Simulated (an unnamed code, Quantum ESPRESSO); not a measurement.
# Lattice dynamics of AlN (F-43m) in two programs, part 4 of 4

Aim: the phonon dispersion of AlN (F-43m), checked by a second program.

Quantum ESPRESSO 7.5; DFT PBE, scalar-relativistic, plane waves, GBRV ultrasoft pseudopotentials.

So far. Step 11 (The LO-TO splitting (1 0 0)): The field moves one mode, from 636 to 869 cm⁻¹; the others stay. Step 13 (A changed mass): The top of the path falls from 869 to 712 cm⁻¹, a ratio of 0.82; a mode of that atom alone would give 0.71.

## 14. Cross-check with the unnamed code (continued)

Level of this step: DFT PBE, scalar-relativistic, plane waves, PAW (unnamed code).

Transverse modes. Lines of the infrared spectrum (strongest = 100):

```csv
position (cm⁻¹),label,"IR intensity ((D/Å)²/amu), degenerate modes summed, relative"
633,T2,100
```

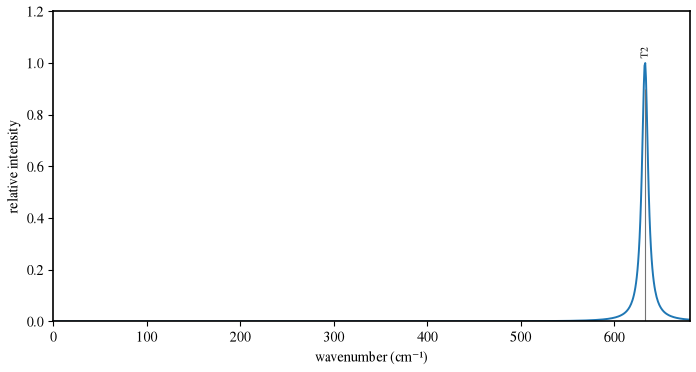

The infrared spectrum, broadened with Lorentzians of width 8 cm⁻¹; bars mark the lines.

## 15. The two compared: QE GBRV and the unnamed code, PAW

Numbers from this step:

| Item | Value |
| --- | --- |
| root-mean-square difference | 2.71 cm⁻¹ |
| largest difference | 4.37 cm⁻¹ |
| root-mean-square difference on the path | 2.6 cm⁻¹ |
| largest difference on the path | 4.4 cm⁻¹ |

The 12 of 45 modes that differ most. Frequencies side by side:

```csv
q (reciprocal lattice),mode,QE GBRV (cm⁻¹),"unnamed code, PAW (cm⁻¹)"
0 0 -0.5,4,626.9,622.9
0 0 -0.5,5,626.9,622.9
0 0.25 0.25,4,640.6,636.9
0 0.25 0.25,5,640.6,636.9
0 0.25 -0.5,4,633.9,629.8
0 0.25 -0.5,5,656.6,652.8
0 0.25 -0.25,4,624.7,620.7
0 0.25 -0.25,5,662.2,658.5
0 -0.5 -0.5,4,640.8,636.5
0 -0.5 -0.5,5,640.8,636.5
0.25 -0.5 -0.25,5,645.7,641.3
0.25 -0.5 -0.25,6,699.4,695.1
```

The two runs side by side. Further quantities:

```csv
quantity,QE GBRV,"unnamed code, PAW"
mean ε∞,4.648,4.628
"largest Born charge in size (e; the first before, the second after the charge sum rule)",2.558,2.55
```

At the solved wavevectors the largest difference (acoustic modes at Γ apart) is 0.5 % of the highest mode.

## 16. What came out

```
space group after relaxation                                       : F-43m
volume per atom                                                    : 10.7 Å³
gap on the k-mesh                                                  : 3.30 eV
highest optical zone-centre mode (no LO-TO term)                   : 636.3 cm⁻¹
highest mode moved by the LO-TO term                               : 869.3 cm⁻¹
mean high-frequency dielectric constant                            : 4.65
largest Born charge in size (third of the trace)                   : 2.56 e
mean static dielectric constant                                    : 8.68
q mesh                                                             : 4×4×4
lowest mode on the q mesh (acoustic ones at the zone centre apart) : 162.5 cm⁻¹
zero-point energy per atom                                         : 94.7 meV
heat capacity at 300 K                                             : 15.5 J/(mol atoms K)
vibrational entropy at 300 K                                       : 10.6 J/(mol atoms K)
imaginary modes on the q mesh                                      : none
largest difference from the unnamed code, PAW                                : 4.37 cm⁻¹
```

AlN (F-43m) is dynamically stable on the 4×4×4 mesh; its spectrum reaches 869 cm⁻¹. At the PBE level the optical modes of AlN (F-43m) at the zone centre (no LO-TO term) lie at 636 cm⁻¹. Along the directions run, the highest mode that the macroscopic field moves lies at 869 cm⁻¹. Lattice motion raises the mean dielectric constant from 4.648 to 8.676. The Born charge of Al is 2.553 e against a formal charge of +3, somewhat under it. The Lyddane-Sachs-Teller relation holds: (ωLO/ωTO)² is 1.87 and ε₀/ε∞ is 1.87. QE GBRV and the unnamed code, PAW differ by 2.7 cm⁻¹ in the root mean square and by 4.4 cm⁻¹ at most, 0.5 % of the highest mode compared (acoustic modes at Γ left out; ph.x's values are those before the sum rule); the two use different potentials, and the cell was not relaxed for the second set. These are harmonic frequencies at zero temperature: anharmonic shifts and linewidths and thermal expansion are left out. The structure comes from a database and need not be the phase that is stable at ambient conditions.

The run (unnamed code, DFPT phonons, PBE, AlN, 2 atoms, k-mesh 8×8×8, cutoff 420 eV, q-mesh 4×4×4) took 26 s on 2 threads of Intel Xeon Platinum 8488C (Sapphire Rapids), shared host.

[Host names and launcher messages were left out of these logs when they were recorded.]

[Logs are printed without paths, hosts, clocks, repeated set-up lines and the standing remarks that a program may print on its own settings, such as how far it seeks lower states.]

[Hosts, paths, dates, database ids (printed as entryN), source tags and the programs' standing remarks are cut or masked in the printed files.]
